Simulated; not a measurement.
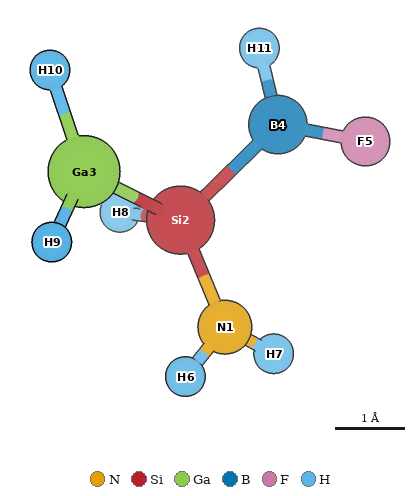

**Figure 1.** The starting structure (ball-and-stick view, seen at a tilt; atoms are numbered from 1 in the order of the input). Sticks mark near contacts.

Molecular dynamics, with input and output: GaBSiNH6F

The run: molecular dynamics of GaBSiNH6F. Method and program: RKS revPBE-d3bj/def2-SVP.

The geometry comes from this level: PBE0-D4/def2-TZVP. Figures and captions count atoms from 1; the log counts them from 0 in places.

**The program's output**
```
Functional definition: revPBE
  name "revPBE"
  cite "Zhang & Yang, Phys. Rev. Lett. 80, 890 (1998) doi:10.1103/PhysRevLett.80.890"
  cite "Perdew, Burke & Ernzerhof, Phys. Rev. Lett. 77, 3865 (1996) doi:10.1103/PhysRevLett.77.3865"
  parameter kappa = 1.245
  parameter beta = 0.06672455060314922
  exchange = pbe_x(kappa = kappa, mu = beta*pi^2/3)
  correlation = pbe_c(beta = beta)
1373 factors; their error is unknown
mean field evaluation 1: about -65208.5995 eV, gradient 6.8e1 eV
mean field evaluation 2: about -65143.3772 eV, gradient 1.4e2 eV
mean field evaluation 4: about -65217.2934 eV, gradient 9.5e0 eV
mean field evaluation 8: about -65217.5069 eV, gradient 1.4e-1 eV
mean field evaluation 16: about -65217.4271 eV, gradient 9.3e-4 eV
mean field -65217.42705125 eV, -2396.6962381736 hartree, gradient 1.3e-5 eV, S^2 0.000000; 0 other end points of the search recorded, 0 dependent functions left out
the calculation of the forces begins
reference -65217.42710909 eV, -2396.6962402991 hartree; 36, 36 occupied and 86, 86 virtual orbitals, 1373 factors
md step     0: t =     0.00 fs  T =   700.0 K  F+E_penalty+E_count = -65217.95261063 eV  E_kin = 0.814338 eV  conserved = -65217.13827263 eV  (29 SCF iters)
these checks for a lower state are left out or cut short: starts, cluster_reference, orbital_swaps, neighbouring_geometries, increment
1373 factors; their error is unknown
mean field -65217.41649975 eV, -2396.6958504134 hartree, gradient 1.6e-5 eV, S^2 0.000000; 0 other end points of the search recorded, 0 dependent functions left out
[... from here on the field's lines of each further geometry are left out, up to the last ...]
md step     1: t =     1.00 fs  T =   692.4 K  F+E_penalty+E_count = -65217.94216584 eV  E_kin = 0.805502 eV  conserved = -65217.13666365 eV  (29 SCF iters, 3 dispersion substeps)
md step     2: t =     2.00 fs  T =   653.8 K  F+E_penalty+E_count = -65217.89683889 eV  E_kin = 0.760566 eV  conserved = -65217.13627551 eV  (29 SCF iters, 3 dispersion substeps)
md step     3: t =     3.00 fs  T =   591.1 K  F+E_penalty+E_count = -65217.82387132 eV  E_kin = 0.687700 eV  conserved = -65217.13618704 eV  (29 SCF iters, 3 dispersion substeps)
md step     4: t =     4.00 fs  T =   509.4 K  F+E_penalty+E_count = -65217.72706857 eV  E_kin = 0.592570 eV  conserved = -65217.13454526 eV  (30 SCF iters, 3 dispersion substeps)
md step     5: t =     5.00 fs  T =   428.6 K  F+E_penalty+E_count = -65217.63112215 eV  E_kin = 0.498617 eV  conserved = -65217.13260785 eV  (29 SCF iters, 3 dispersion substeps)
md step     6: t =     6.00 fs  T =   372.0 K  F+E_penalty+E_count = -65217.56498109 eV  E_kin = 0.432806 eV  conserved = -65217.13236061 eV  (29 SCF iters, 3 dispersion substeps)
md step     7: t =     7.00 fs  T =   342.7 K  F+E_penalty+E_count = -65217.53243278 eV  E_kin = 0.398675 eV  conserved = -65217.13405714 eV  (29 SCF iters, 3 dispersion substeps)
md step     8: t =     8.00 fs  T =   320.7 K  F+E_penalty+E_count = -65217.50839843 eV  E_kin = 0.373036 eV  conserved = -65217.13580602 eV  (29 SCF iters, 3 dispersion substeps)
md step     9: t =     9.00 fs  T =   287.0 K  F+E_penalty+E_count = -65217.46831042 eV  E_kin = 0.333856 eV  conserved = -65217.13506916 eV  (29 SCF iters, 3 dispersion substeps)
md step    10: t =    10.00 fs  T =   251.6 K  F+E_penalty+E_count = -65217.42424998 eV  E_kin = 0.292676 eV  conserved = -65217.13237709 eV  (29 SCF iters, 3 dispersion substeps)
md step    11: t =    11.00 fs  T =   244.0 K  F+E_penalty+E_count = -65217.41470456 eV  E_kin = 0.283902 eV  conserved = -65217.13181605 eV  (29 SCF iters, 3 dispersion substeps)
md step    12: t =    12.00 fs  T =   270.4 K  F+E_penalty+E_count = -65217.44772604 eV  E_kin = 0.314589 eV  conserved = -65217.13440873 eV  (29 SCF iters, 3 dispersion substeps)
md step    13: t =    13.00 fs  T =   302.8 K  F+E_penalty+E_count = -65217.48703426 eV  E_kin = 0.352284 eV  conserved = -65217.13635097 eV  (29 SCF iters, 3 dispersion substeps)
md step    14: t =    14.00 fs  T =   318.4 K  F+E_penalty+E_count = -65217.50393273 eV  E_kin = 0.370362 eV  conserved = -65217.13556841 eV  (30 SCF iters, 3 dispersion substeps)
md step    15: t =    15.00 fs  T =   324.3 K  F+E_penalty+E_count = -65217.50855884 eV  E_kin = 0.377221 eV  conserved = -65217.13378843 eV  (30 SCF iters, 3 dispersion substeps)
md step    16: t =    16.00 fs  T =   340.9 K  F+E_penalty+E_count = -65217.52682219 eV  E_kin = 0.396542 eV  conserved = -65217.13324238 eV  (29 SCF iters, 3 dispersion substeps)
md step    17: t =    17.00 fs  T =   375.0 K  F+E_penalty+E_count = -65217.56703648 eV  E_kin = 0.436276 eV  conserved = -65217.13431529 eV  (29 SCF iters, 3 dispersion substeps)
md step    18: t =    18.00 fs  T =   414.6 K  F+E_penalty+E_count = -65217.61357159 eV  E_kin = 0.482321 eV  conserved = -65217.13550423 eV  (29 SCF iters, 3 dispersion substeps)
md step    19: t =    19.00 fs  T =   445.8 K  F+E_penalty+E_count = -65217.64894343 eV  E_kin = 0.518657 eV  conserved = -65217.13534316 eV  (30 SCF iters, 3 dispersion substeps)
the calculation of the forces begins
reference -65217.15214438 eV, -2396.6861355324 hartree; 36, 36 occupied and 86, 86 virtual orbitals, 1373 factors
1373 factors; their error is unknown
mean field evaluation 192: about -65217.2312 eV, gradient 1.1e-1 eV
mean field -65217.15208666 eV, -2396.6861334113 hartree, gradient 2.0e-5 eV, S^2 0.000000; 1 other end points of the search recorded, 0 dependent functions left out
the calculation of the forces begins
reference -65217.15214438 eV, -2396.6861355324 hartree; 36, 36 occupied and 86, 86 virtual orbitals, 1373 factors
md step    20: t =    20.00 fs  T =   468.6 K  F+E_penalty+E_count = -65217.67404748 eV  E_kin = 0.545096 eV  conserved = -65217.13490128 eV  (30 SCF iters, 3 dispersion substeps)
```

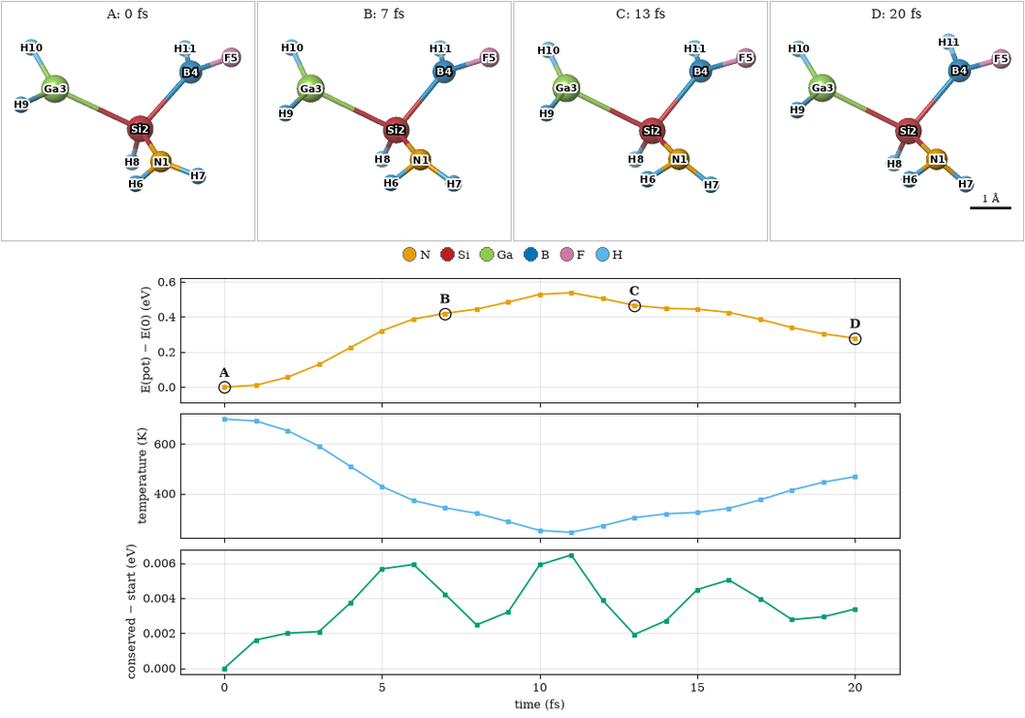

**Figure 2.** Frames of the molecular dynamics (ball-and-stick, seen at a tilt) above the curves, on which the letters mark them. The trajectory kept here has 21 frames over 20 fs. The temperature starts at 700 K, ranges from 244 to 700 K and averages 341 K over the second half. The potential energy ends 0.279 eV above its first value. The conserved quantity stays within 0.0065 eV. After an unweighted best fit of the last frame on the first, the root-mean-square displacement is 0.17 Å, and H7 has moved furthest (0.27 Å).

```
Total energy: -65217.67410520 eV, -2396.7053172388 hartree
Atom 0 at    -0.877324     1.669822     0.324226 Å, force     1.017596    -1.670308    -0.406948 eV/Å
Atom 1 at     0.195383     0.372148    -0.421036 Å, force    -1.481621    -0.430424     0.973053 eV/Å
Atom 2 at     1.458659    -0.892531     1.297949 Å, force    -0.392858     0.619410    -0.310056 eV/Å
Atom 3 at    -1.149042    -0.974560    -1.206700 Å, force     2.711409    -0.741646    -0.699332 eV/Å
Atom 4 at    -2.436176    -0.839523    -1.154873 Å, force    -1.806755     0.252608     0.208826 eV/Å
Atom 5 at    -0.385872     2.196727     1.032405 Å, force     0.308228     0.605563     0.511236 eV/Å
Atom 6 at    -1.156331     2.297466    -0.413542 Å, force    -0.411920     0.771062    -0.500166 eV/Å
Atom 7 at     1.317456     0.670523    -1.359667 Å, force     0.225012     0.335187    -0.416990 eV/Å
Atom 8 at     1.539497    -0.035824     2.649477 Å, force     0.185899    -0.354605     0.090020 eV/Å
Atom 9 at     2.137722    -2.275468     0.918400 Å, force     0.026460     0.034705     0.227811 eV/Å
Atom 10 at    -0.695018    -2.035897    -1.742880 Å, force    -0.381449     0.578448     0.322546 eV/Å
Dipole moment:     0.198579     0.251070     0.038639 e Å
```

**Trajectory as extended XYZ (Å, eV, eV/Å), 9 of the 21 frames kept, from step=0 to step=20**
```
11
Properties=species:S:1:pos:R:3:forces:R:3 step=0 time_fs=0.0 energy=-65217.95261 temperature=700.0
N    -0.6801    1.6636    0.3495   -0.2691  -0.1800   0.3086
Si    0.1458    0.3336   -0.3771    0.1825  -0.4262  -0.1802
Ga    1.4287   -0.8619    1.2819   -0.0463   0.0470  -0.0870
B    -1.1023   -0.9700   -1.2766    0.4389   0.1881   0.1231
F    -2.4180   -0.8880   -1.1440   -0.7835   0.0649   0.0867
H    -0.2178    2.2460    1.0277    0.3175   0.4170   0.4487
H    -1.3652    2.1869   -0.1714   -0.4617   0.3526  -0.3540
H     1.1586    0.6826   -1.4376    0.2882   0.0195  -0.2461
H     1.6865   -0.2287    2.7028    0.0273   0.0929   0.2095
H     2.0540   -2.2736    0.9806    0.0926  -0.2059  -0.0384
H    -0.6902   -1.8905   -1.9358    0.2136  -0.3699  -0.2710
11
Properties=species:S:1:pos:R:3:forces:R:3 step=2 time_fs=2.0 energy=-65217.89684 temperature=653.8
N    -0.7035    1.6530    0.3400   -0.4264   0.1895   0.3070
Si    0.1516    0.3435   -0.3797   -0.0431  -0.7710  -0.0614
Ga    1.4325   -0.8662    1.2837   -0.0533   0.2153   0.1816
B    -1.0831   -0.9717   -1.2591   -0.5433  -0.5411  -0.6449
F    -2.4353   -0.8811   -1.1455    0.6073  -0.0660   0.0205
H    -0.2111    2.2282    0.9965    0.5569   0.4716   0.7661
H    -1.3455    2.2592   -0.1524   -0.4189   0.0629  -0.5357
H     1.1863    0.6359   -1.4123    0.4234   0.1804  -0.4458
H     1.6351   -0.1276    2.7094    0.0546  -0.2789  -0.2058
H     2.0482   -2.2880    0.9198    0.0370   0.0528   0.1516
H    -0.6647   -1.9238   -1.9742   -0.1941   0.4846   0.4669
11
Properties=species:S:1:pos:R:3:forces:R:3 step=5 time_fs=5.0 energy=-65217.63112 temperature=428.6
N    -0.7407    1.6400    0.3279   -0.1228   2.4773   1.0116
Si    0.1601    0.3563   -0.3838    0.0941  -1.0281  -0.3393
Ga    1.4381   -0.8726    1.2866   -0.1430   0.4536   0.3085
B    -1.0588   -0.9779   -1.2375   -1.7170  -0.6645  -1.1453
F    -2.4583   -0.8710   -1.1478    2.0004  -0.2257   0.0105
H    -0.1726    2.2226    0.9908   -0.4401  -0.5891  -0.3297
H    -1.3349    2.3591   -0.1553    0.4597  -1.0740  -0.0184
H     1.2555    0.5792   -1.4042    0.1069   0.2450  -0.2157
H     1.5627    0.0005    2.7017    0.1545  -0.7031  -0.5228
H     2.0417   -2.3033    0.8413   -0.0187   0.3298   0.3853
H    -0.6417   -1.9365   -1.9950   -0.3739   0.7789   0.8552
11
Properties=species:S:1:pos:R:3:forces:R:3 step=8 time_fs=8.0 energy=-65217.50840 temperature=320.7
N    -0.7785    1.6405    0.3216    0.7542   1.3026   1.0608
Si    0.1689    0.3660   -0.3889    0.1639  -1.0989  -0.6259
Ga    1.4436   -0.8783    1.2898   -0.3467   0.6915   0.0815
B    -1.0481   -0.9888   -1.2245   -2.4456   0.4802  -0.6002
F    -2.4724   -0.8620   -1.1499    2.5428  -0.3312   0.0489
H    -0.1639    2.1772    0.9680   -0.4070  -0.2212   0.0119
H    -1.2957    2.3800   -0.1671   -0.1011  -0.3941  -0.4851
H     1.3326    0.5435   -1.4137   -0.4143   0.2679   0.1879
H     1.5036    0.0701    2.6521    0.2733  -0.8022  -0.3592
H     2.0343   -2.2923    0.7950    0.0277   0.2898   0.4692
H    -0.6477   -1.8902   -1.9487   -0.0473  -0.1845   0.2102
11
Properties=species:S:1:pos:R:3:forces:R:3 step=10 time_fs=10.0 energy=-65217.42425 temperature=251.6
N    -0.8014    1.6460    0.3211    0.8366  -0.4247   0.5444
Si    0.1750    0.3706   -0.3934   -0.0272  -1.1198  -0.6304
Ga    1.4470   -0.8817    1.2921   -0.5185   0.7984  -0.2211
B    -1.0514   -0.9945   -1.2188   -2.6604   1.5152   0.0623
F    -2.4756   -0.8567   -1.1513    2.5345  -0.3670   0.0733
H    -0.1783    2.1336    0.9506    0.2024   0.5836   0.8233
H    -1.2698    2.3696   -0.1947   -0.5318   0.4007  -0.8860
H     1.3673    0.5323   -1.4134   -0.5861   0.2982   0.2940
H     1.4767    0.0787    2.6009    0.3336  -0.6489  -0.0018
H     2.0304   -2.2708    0.7862    0.1165   0.0854   0.4255
H    -0.6560   -1.8622   -1.9037    0.3005  -1.1211  -0.4837
11
Properties=species:S:1:pos:R:3:forces:R:3 step=12 time_fs=12.0 energy=-65217.44773 temperature=270.4
N    -0.8222    1.6507    0.3220    0.6939  -0.3544  -0.0494
Si    0.1811    0.3736   -0.3987   -0.3275  -1.1038  -0.4747
Ga    1.4502   -0.8846    1.2942   -0.6854   0.7915  -0.6279
B    -1.0641   -0.9951   -1.2130   -2.2140   1.5604   0.0418
F    -2.4736   -0.8522   -1.1525    2.2456  -0.3595   0.0941
H    -0.1871    2.1106    0.9623    0.0565   0.7724   0.7187
H    -1.2617    2.3712   -0.2534   -0.0629   0.0179  -0.3008
H     1.3799    0.5325   -1.4022   -0.5585   0.3278   0.2333
H     1.4624    0.0628    2.5500    0.3646  -0.3187   0.5152
H     2.0310   -2.2463    0.7935    0.2312  -0.2031   0.3219
H    -0.6538   -1.8748   -1.8754    0.2565  -1.1304  -0.4723
11
Properties=species:S:1:pos:R:3:forces:R:3 step=15 time_fs=15.0 energy=-65217.50856 temperature=324.3
N    -0.8493    1.6569    0.3233    1.2459   0.6238  -0.0960
Si    0.1892    0.3754   -0.4077   -0.9549  -0.9624   0.0985
Ga    1.4541   -0.8883    1.2967   -0.8201   0.6335  -1.1328
B    -1.0965   -0.9870   -1.2050   -0.3723   0.0738  -0.8539
F    -2.4625   -0.8468   -1.1539    1.1986  -0.2421   0.1267
H    -0.2083    2.1243    1.0170   -0.9564   0.1919  -0.5614
H    -1.2470    2.3667   -0.3514    0.5470  -0.6209   0.7882
H     1.3621    0.5568   -1.3716   -0.1760   0.3749  -0.1248
H     1.4671    0.0208    2.5166    0.3556   0.1556   1.1341
H     2.0497   -2.2269    0.8263    0.3387  -0.4996   0.1828
H    -0.6390   -1.9601   -1.8566   -0.4060   0.2714   0.4387
11
Properties=species:S:1:pos:R:3:forces:R:3 step=18 time_fs=18.0 energy=-65217.61357 temperature=414.6
N    -0.8689    1.6657    0.3239    1.3918  -0.7149  -0.0149
Si    0.1944    0.3742   -0.4164   -1.5247  -0.7190   0.7971
Ga    1.4571   -0.8911    1.2978   -0.6618   0.6262  -0.8355
B    -1.1319   -0.9777   -1.2034    1.6908  -0.7825  -1.0134
F    -2.4462   -0.8424   -1.1547   -0.5681   0.0162   0.1719
H    -0.3003    2.1599    1.0352   -0.4156   0.2964  -0.2537
H    -1.1938    2.3201   -0.3944   -0.0529   0.3248   0.0804
H     1.3295    0.6135   -1.3519    0.2581   0.4075  -0.4830
H     1.5021   -0.0129    2.5736    0.2843  -0.0426   0.7311
H     2.0959   -2.2469    0.8760    0.2121  -0.2867   0.1966
H    -0.6556   -2.0288   -1.8059   -0.6141   0.8748   0.6233
11
Properties=species:S:1:pos:R:3:forces:R:3 step=20 time_fs=20.0 energy=-65217.67405 temperature=468.6
N    -0.8773    1.6698    0.3242    1.0176  -1.6703  -0.4069
Si    0.1954    0.3721   -0.4210   -1.4816  -0.4304   0.9731
Ga    1.4587   -0.8925    1.2979   -0.3929   0.6194  -0.3101
B    -1.1490   -0.9746   -1.2067    2.7114  -0.7416  -0.6993
F    -2.4362   -0.8395   -1.1549   -1.8068   0.2526   0.2088
H    -0.3859    2.1967    1.0324    0.3082   0.6056   0.5112
H    -1.1563    2.2975   -0.4135   -0.4119   0.7711  -0.5002
H     1.3175    0.6705   -1.3597    0.2250   0.3352  -0.4170
H     1.5395   -0.0358    2.6495    0.1859  -0.3546   0.0900
H     2.1377   -2.2755    0.9184    0.0265   0.0347   0.2278
H    -0.6950   -2.0359   -1.7429   -0.3814   0.5784   0.3225
```

The run was set up as follows.

**Input file**
```yaml
crystal:
  periodic: [false, false, false]
  atoms:
    - {symbol: N, position_ang: [-0.680094, 1.663557, 0.349493]}
    - {symbol: Si, position_ang: [0.145848, 0.333562, -0.377121]}
    - {symbol: Ga, position_ang: [1.428690, -0.861857, 1.281870]}
    - {symbol: B, position_ang: [-1.102334, -0.969976, -1.276639]}
    - {symbol: F, position_ang: [-2.417975, -0.888014, -1.143977]}
    - {symbol: H, position_ang: [-0.217807, 2.245991, 1.027737]}
    - {symbol: H, position_ang: [-1.365198, 2.186904, -0.171382]}
    - {symbol: H, position_ang: [1.158604, 0.682578, -1.437587]}
    - {symbol: H, position_ang: [1.686544, -0.228664, 2.702798]}
    - {symbol: H, position_ang: [2.053961, -2.273612, 0.980646]}
    - {symbol: H, position_ang: [-0.690219, -1.890470, -1.935839]}
basis:
  gaussian: {orbitals: def2-SVP}
hamiltonian: {xc: {name: revPBE}, dispersion: d3bj}
md: {timestep: 1 fs, n_steps: 20, ensemble: nvt_nose_hoover, temperature: 700, initial_velocities: maxwell_boltzmann, seed: 601}
```

Launched with:
```bash
dft run in.yaml --threads 4 --pin off --events-out ev --progress --plain --max-ram 10444MiB
```

**Results in brief**

- outcome: finished
- mean temperature over the second half: 341 K
- trajectory: 20 steps, 20 fs
- ensemble: nvt_nose_hoover
- temperature in the input: 700 K
- time step: 1 fs
- potential energy (last step): −65217.6741 eV
- mean-field energy (last step): −65217.1521 eV
- dispersion energy (last step): −0.5220 eV
- SCF solution under orbital rotations (last step): stable
- largest force (length of the vector) (last step): 2.897 eV/Å
- dipole moment (last step): 1.55 D
- hardware: 4 threads of Intel Xeon, 15 GiB of memory available, shared host
- wall time: 21 s (CPU time 73 s)
- peak memory: 0.48 GiB

**Notes**

So short a trajectory is not equilibrated. The temperature stays far from the 700 K of the thermostat over the second half: the run isn't equilibrated.
